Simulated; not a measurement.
# Electron bands of PbO₂

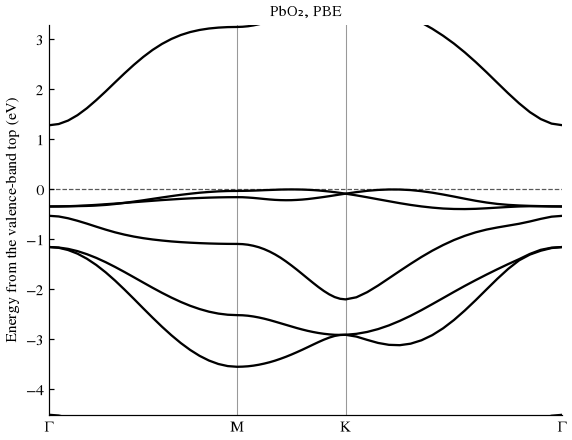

A single layer of PbO₂ with a hexagonal cell, 2.1 Å from its lowest to its highest nuclei, a = 3.413 Å in the plane. The plot shows bands taken from a PBE calculation by the program (a plane-wave cutoff of 420 eV and 9 × 9 × 1 k-points). Zero is the top of the valence band.

On the lines shown, the highest filled state is between K and M (about 50 % of the way from K), the lowest empty one at Γ. The gap between them is 1.28 eV and indirect; the smallest vertical gap is 1.62 eV, at Γ. Another maximum, between K and Γ (about 20 % of the way from K), lies only 1 meV lower. The top valence bands (5 of them) reach down to −3.5 eV. PBE as a rule gives too small a gap, so the measured one is probably larger. Spin–orbit coupling is left out.

Cost of the run (SCF and bands, PBE, PbO2, 3 atoms, k-mesh 9×9×1, cutoff 420 eV): 1.6 s of wall time on 4 threads of Intel Xeon Platinum 8488C (Sapphire Rapids), shared host.
